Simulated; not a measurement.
# Run report: Li3Nb2O6 (charge +1), single-point calculation

- system: Li3Nb2O6 (defect cell, 11 atoms in the cell, total charge +1)
- method: DFT LDA, scalar-relativistic, plane waves, PAW, PAW set soft_1, no spin polarisation

The structure derives from an entry of the Crystallography Open Database. Figures and captions count atoms from 1; the log counts them from 0 in places.

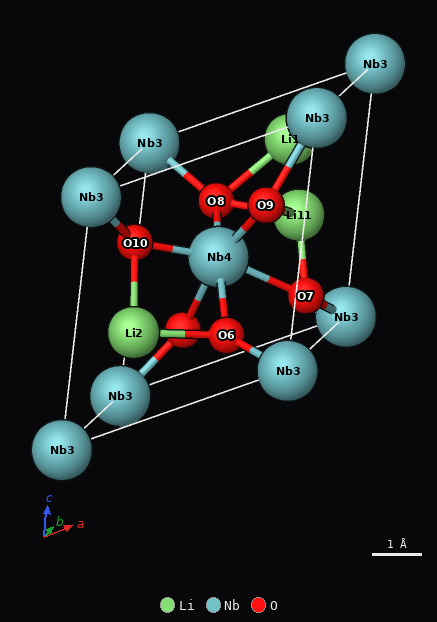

The input geometry (ball-and-stick view of the reduced cell, seen slightly off an axis; atoms are numbered from 1 in the order of the input).

### Input
```yaml
crystal:
  lattice:
    - [2.5332473132, 1.4625710182, 4.5629806715]
    - [-2.5332473132, 1.4625710182, 4.5629806715]
    - [0.0, -2.9251420364, 4.5629806715]
  atoms:
    - { symbol: Li, position: [0.2820905801, 0.2820905801, 0.2820905801] }
    - { symbol: Li, position: [0.7820905801, 0.7820905801, 0.7820905801] }
    - { symbol: Nb, position: [0.9985295606, 0.9985295606, 0.9985295606] }
    - { symbol: Nb, position: [0.4985295606, 0.4985295606, 0.4985295606] }
    - { symbol: O, position: [0.1062383897, 0.3667481032, 0.7180633663] }
    - { symbol: O, position: [0.7180633663, 0.1062383897, 0.3667481032] }
    - { symbol: O, position: [0.3667481032, 0.7180633663, 0.1062383897] }
    - { symbol: O, position: [0.2180633663, 0.8667481032, 0.6062383897] }
    - { symbol: O, position: [0.8667481032, 0.6062383897, 0.2180633663] }
    - { symbol: O, position: [0.6062383897, 0.2180633663, 0.8667481032] }
    - { symbol: Li, position: [0.4326836807, -0.0556898565, 0.1658185003] }
total_charge: 1
basis:
  ecutwfc: 420
kpoints:
  mp_grid: { grid: [6, 6, 6] }
hamiltonian:
  xc: lda
  pseudopotentials: { kind: paw, paw: { folder: soft_1 } }
scf:
  occupations: { method: gaussian, width: 0.05 }
output:
  forces: true
  stress: true
  eigenvalues: true
  write_density: true
  write_potential: true
  elf: true
  volumetric_format: npy
```

Hardware: 4 threads of Intel Xeon (Sapphire Rapids), 32 GiB of memory available, shared host.

Command:
```bash
dft run input.yaml --threads 4 --pin off --max-ram 8192MiB --backend cpu --events-out ev --progress --plain --runs-dir out
```

### The program's output
```
Warning: [file] the record states the generating functional pbe (its physics header spells it `PBE`), which answers neither for hamiltonian.xc's functional nor for the lda family's — results may be inconsistent (PPs are generated against a specific XC)
Warning: [file] the record states the generating functional pbe (its physics header spells it `PBE`), which answers neither for hamiltonian.xc's functional nor for the lda family's — results may be inconsistent (PPs are generated against a specific XC)
Warning: [file] the record states the generating functional pbe (its physics header spells it `PBE`), which answers neither for hamiltonian.xc's functional nor for the lda family's — results may be inconsistent (PPs are generated against a specific XC)
Engine: dft, x86_64-unknown-linux-gnu
Pseudopotentials: kind: paw
Pseudopotential: Li, paw, valence charge 3, recommended cutoff 420 eV (normal), [file]
Pseudopotential: Nb, paw, valence charge 13, recommended cutoff 420 eV (normal), [file]
Pseudopotential: O, paw, valence charge 6, recommended cutoff 420 eV (normal), [file]
Functional definition: SPW92
  exchange = slater_x
  correlation = pw_c
Crystal: 11 atoms, lattice volume = 101.437 Å³
Basis set: ecut = 420 eV, 1947 PW (Γ)
Bands: 46, of which v1, the nominal top of the filled ones, is band 35 counted from 1 (34 counted from 0)
Symmetry: 1 space group operations
Space group: P1 (ITA 1), of the structure as read, at distance tolerance 4.7e-5 Å
k-points: 112 of 216 (time reversal used)
Non-local potential: Li, projectors of the file, l = 0: 3, l = 1: 2, l = 2: 1
Non-local potential: Nb, projectors of the file, l = 0: 3, l = 1: 2, l = 2: 2, l = 3: 1
Non-local potential: O, projectors of the file, l = 0: 2, l = 1: 2, l = 2: 1
PAW form: soft (Blöchl's): semilocal exchange-correlation on the pseudo side does not see the compensation charge
PAW frozen core: Nb, regenerated for the run's functional, and the local potential with it (the file was generated under x = pbe(κ = 0.804, μ = 0.2195149727645171), c = pbe(β = 0.06672455060314922))
PAW frozen core: O, regenerated for the run's functional, and the local potential with it (the file was generated under x = pbe(κ = 0.804, μ = 0.2195149727645171), c = pbe(β = 0.06672455060314922))
PAW one-centre angular grid: Li, 110 points (default); XC on 64 Gauss nodes
PAW one-centre angular grid: Nb, 590 points (default); XC on 64 Gauss nodes
PAW one-centre angular grid: O, 110 points (default); XC on 64 Gauss nodes
Initial density: superposition of atomic densities (chi_scale 0.1, normalization cell, long waves kept (reshape's long-wave potential 0.01 eV rms))
Initial wavefunctions: pseudopotential atomic-orbital guess
Functional: x = slater, c = lda
SCF iter   1: F=—  HF=-12846.280056 eV  |F-HF|=—  |Δ(HF+E_count)|=         —  Δρ=1.06e-1  dr2=1.11e1  ethr=3.10e-3  ⟨swp⟩=6.0  Hψ=21074  notcnv=0  defer=26
preconditioner: auto → Resta (q_TF=auto, 2.565 Å⁻¹)  ε∞=4.9  [insulator: Δε(μ)=3.667 eV  Ē_g=13.008 eV  σ=0.050 eV  W_gap=1.00  n_scr=26 (ndim 8)  ℏωp=25.5 eV  f_vac=0.000  D(μ)=0.00/eV (n_scr^D=0)  ε∞_Penn≈4.9]
SCF iter   2: F=—  HF=-12844.041107 eV  |F-HF|=—  |Δ(HF+E_count)|=    2.24e0  Δρ=4.87e-2  dr2=2.66e0  ethr=3.10e-3  ⟨swp⟩=2.0  Hψ=9395  notcnv=0  defer=560
SCF iter   3: F=—  HF=-12843.303502 eV  |F-HF|=—  |Δ(HF+E_count)|=   7.38e-1  Δρ=9.32e-3  dr2=1.19e-1  ethr=3.10e-3  ⟨swp⟩=2.0  Hψ=7280  notcnv=0  defer=560
SCF iter   4: F=—  HF=-12843.275620 eV  |F-HF|=—  |Δ(HF+E_count)|=   2.79e-2  Δρ=2.04e-3  dr2=4.87e-3  ethr=1.71e-4  ⟨swp⟩=2.3  Hψ=8427  notcnv=0  defer=560
SCF iter   5: F=—  HF=-12843.275517 eV  |F-HF|=—  |Δ(HF+E_count)|=   1.03e-4  Δρ=3.43e-4  dr2=1.83e-4  ethr=6.95e-6  ⟨swp⟩=2.5  Hψ=8165  notcnv=0  defer=560
SCF iter   6: F=—  HF=-12843.275503 eV  |F-HF|=—  |Δ(HF+E_count)|=   1.46e-5  Δρ=8.40e-5  dr2=8.92e-6  ethr=2.61e-7  ⟨swp⟩=2.0  Hψ=6630  notcnv=0  defer=560
SCF iter   7: F=—  HF=-12843.275502 eV  |F-HF|=—  |Δ(HF+E_count)|=   2.40e-7  Δρ=2.30e-5  dr2=6.04e-7  ethr=1.27e-8  ⟨swp⟩=2.3  Hψ=7514  notcnv=0  defer=560
SCF iter   8: F=-12843.275502 eV  HF=-12843.275502 eV  |F-HF|=2.18e-8  |Δ(HF+E_count)|=   5.97e-8  Δρ=7.37e-6  dr2=5.04e-8  ethr=1.43e-10  ⟨swp⟩=16.4  Hψ=37386  notcnv=0
SCF 1 converged in 8 iterations: F = -12843.275502 eV  dr2 = 5.04e-8
  greatest PAW one-centre occupation: 1.001 electrons in one spin orbital (limit 2), on the Li atom at site 10 (counted from 0), in its partial waves of l = 0
```

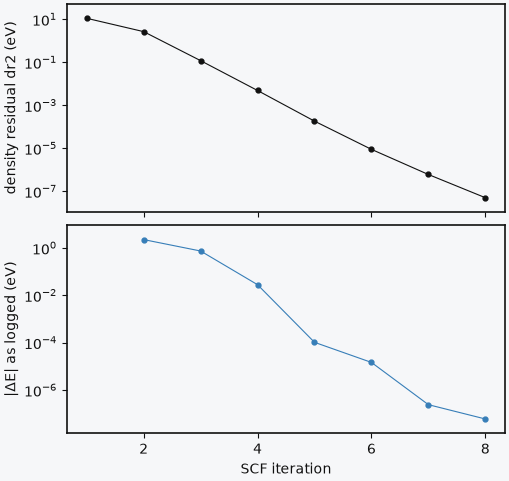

Convergence of the self-consistent field: density residual dr2 and size of the energy change against the SCF iteration. The residual falls at every step.

```
SCF converged after 8 iterations
Free energy (F): -12843.275502 eV
Harris-Foulkes:  -12843.275502 eV  (|F-HF|=2.18e-8)
Internal energy: -12843.275502 eV  (E = F + TS)
E sigma→0 (E₀):  -12843.275502 eV
Fermi energy:    9.692149 eV
--- Per-component energies (eV) ---
  E_band       = -535.086382
  E_kinetic    = 1803.180270
  E_local      = -4048.320628  (includes V_loc(G=0)·N_el)
  E_nonlocal   = 454.785534
  E_hartree    = 1391.469675
  E_xc         = -775.554693
  E_vxc        = -974.620491  (∫ρ·V_xc dr)
  E_paw        = -6918.841394  (= ΣΔE_a)
  E_vpaw       = -553.055708  (= ΣTr[D̂ρ^β])
  E_aug_tail   = 0.005749  (compensation charges beyond the density's cutoff)
  E_ewald      = -4751.432932
  E_core_change = 1.432916  (= ΣΔE_core)
  E_smearing   = -0.000000  (= −TS)
  E_closure    = 0.000000  (closes the sum)
  E_deformation_potential = 19.943603  (in the stress; not in F)
  Σ components = -12843.275502   (vs F -12843.275502, Δ=0.00e0)
--- Forces (eV/Å), atoms counted from 1 ---
  atom   1  Li    -1.21675204    -0.10472286     1.56606967
  atom   2  Li     0.67017516     0.65398494    -0.59752477
  atom   3  Nb    -0.78396316     0.41667530     0.36962501
  atom   4  Nb     3.44698498    -3.89446210    -1.30258198
  atom   5  O      0.27859922    -0.14879153     0.08424096
  atom   6  O      0.01897625     0.24509152    -0.02610371
  atom   7  O      0.56515235    -0.09305245    -0.23163887
  atom   8  O     -0.00605543     0.81960606    -0.28632308
  atom   9  O     -0.73440621     0.07914172    -0.36253000
  atom  10  O     -0.02211994    -0.07949180     0.20736445
  atom  11  Li    -2.21656297     2.10600864     0.57941472
  max |Σ_I F_I| component: 2.82e-5 eV/Å
--- Stress (GPa, compression-positive) ---
       19.545703      -7.796672      -2.858627
       -7.796671      20.406444       2.038244
       -2.858628       2.038244      17.744163
  P = ⅓ Tr σ = 19.2321 GPa (192.321 kbar)
--- Band table (eV; the first three rows and the last of 112) ---
  k-point 0: bands = ["-45.8945", "-45.6616", "-34.5555", "-33.3704", "-32.8636", "-22.4535", "-22.2185", "-22.1581", "-22.0098", "-21.9455", "-21.8853", "-8.8481", "-8.2950", "-8.0734", "-7.3549", "-6.8036", "-6.6637", "3.0783", "3.3882", "3.5161", "3.5360", "3.6994", "4.5851", "5.6190", "5.8375", "5.8819", "6.4225", "6.7656", "6.9816", "7.1613", "7.3746", "7.4805", "7.5542", "7.8993", "8.0489", "11.3024", "11.5813", "11.9495", "13.0322", "13.2346", "13.5792", "15.7116", "16.0605", "16.1852", "18.1448", "18.2890"]
  k-point 1: bands = ["-45.8943", "-45.6617", "-34.5563", "-33.3705", "-32.8636", "-22.4457", "-22.2114", "-22.1460", "-22.0176", "-21.9547", "-21.8970", "-8.7520", "-8.2205", "-8.0084", "-7.4528", "-6.8941", "-6.7723", "3.1696", "3.4081", "3.5281", "3.8188", "3.9713", "4.6133", "5.3733", "5.5353", "5.7390", "6.3579", "6.7296", "6.9483", "7.1281", "7.3369", "7.4438", "7.6660", "7.8087", "7.9911", "11.4096", "11.6925", "11.9158", "13.1247", "13.3162", "13.4774", "15.9553", "16.0660", "16.2226", "18.0971", "18.2639"]
  k-point 2: bands = ["-45.8940", "-45.6618", "-34.5578", "-33.3705", "-32.8637", "-22.4294", "-22.1948", "-22.1157", "-22.0377", "-21.9734", "-21.9243", "-8.4912", "-8.0186", "-7.8582", "-7.6991", "-7.1287", "-7.0264", "3.4134", "3.6004", "3.8585", "4.2728", "4.3796", "4.7271", "4.9060", "5.0868", "5.3755", "6.0938", "6.2250", "6.7713", "7.1307", "7.3656", "7.5407", "7.5715", "7.7376", "7.9853", "11.6751", "11.9047", "12.2550", "12.8727", "13.2671", "13.3337", "16.0891", "16.4514", "16.7695", "17.9395", "18.0813"]
  k-point 111: bands = ["-45.8941", "-45.6619", "-34.5560", "-33.3706", "-32.8636", "-22.4356", "-22.1810", "-22.0914", "-22.0535", "-21.9795", "-21.9425", "-8.2250", "-8.0318", "-7.8206", "-7.6577", "-7.3971", "-7.1541", "3.8225", "4.2026", "4.2798", "4.3669", "4.5596", "4.6806", "4.9621", "5.1203", "5.2710", "5.4101", "5.6693", "5.7789", "6.8409", "7.2790", "7.4508", "7.6135", "7.7200", "7.9320", "12.2184", "12.7775", "12.8198", "12.8812", "13.0335", "13.1278", "16.6016", "16.9858", "17.0213", "17.1267", "17.2672"]
```

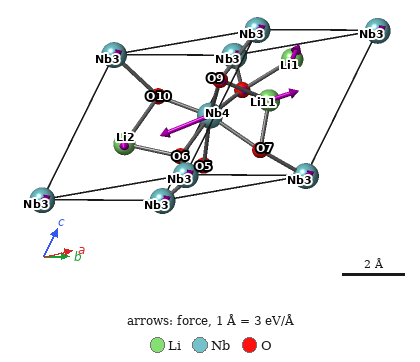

Forces on the atoms as pink arrows (ball-and-stick view of the reduced cell, seen at an oblique angle; atoms are numbered from 1 in the order of the input); the smallest are left out. The largest act on Nb4 (5.36 eV/Å); Li11 (3.11 eV/Å); Li1 (1.99 eV/Å). The geometry is not a stationary point of this energy.

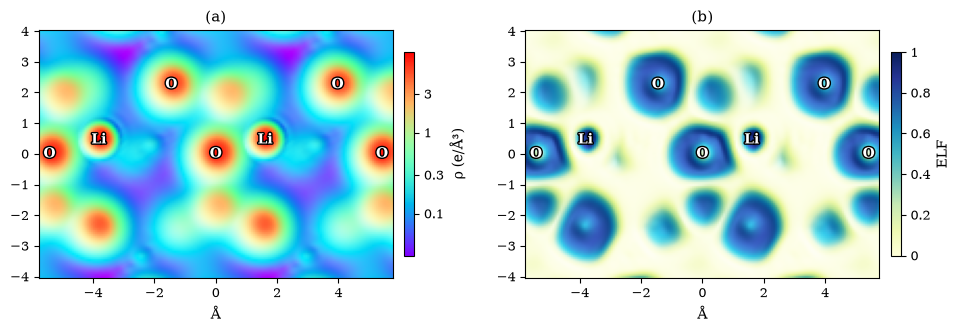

(a) valence pseudo-density; (b) electron localisation function on the (101̄) plane of the calculation cell. Atoms in the plane: O and Li. Li–O (1.67 Å): the density is about 0.73 e/Å³ at the midpoint; the ELF is about 0.60 at the midpoint. Away from the nuclei the density in this plane falls to 0.03 e/Å³ at its lowest. The strong features right at Li lie inside the PAW spheres (semicore, d or f shells) and say nothing about bonding. Core electrons are frozen (PAW), so the fields are smoothed inside the atomic spheres.

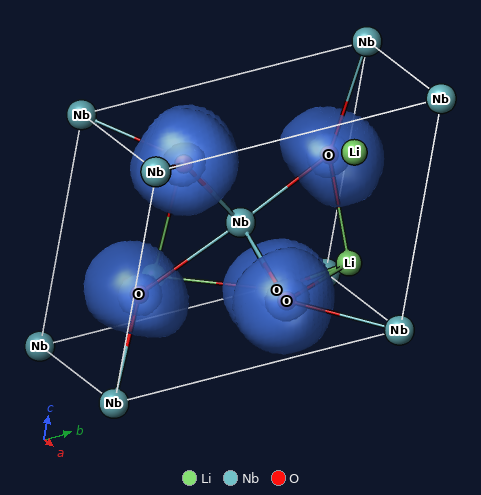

Isosurface of the ELF at 0.7 (blue), seen slightly off an axis. Only the valence region is drawn (cores and ρ < 0.01 e/Å³ removed). Sticks mark near contacts. The outline is the calculation cell. Values along the shortest contacts: Li–O (1.67 Å): the ELF is about 0.60 at the midpoint. Nb–O (1.88 Å): the ELF peaks at about 0.80 in the valence shell of O, 0.5 Å from its nucleus, and drops to about 0.25 between the two atoms.

### Summary

| quantity | value |
| --- | --- |
| outcome | converged |
| electrons treated | 70 |
| free energy | −12843.2755 eV |
| Fermi energy | 9.692 eV |
| gap on the k-point mesh | 3.22 eV |
| pressure | 19.23 GPa |
| largest force (length of the vector) | 5.361 eV/Å |
| wall time | 11 s (CPU time 42 s) |
| peak memory | 0.72 GiB |

### Remarks

Warnings of the run: the PAW datasets were made with another functional.
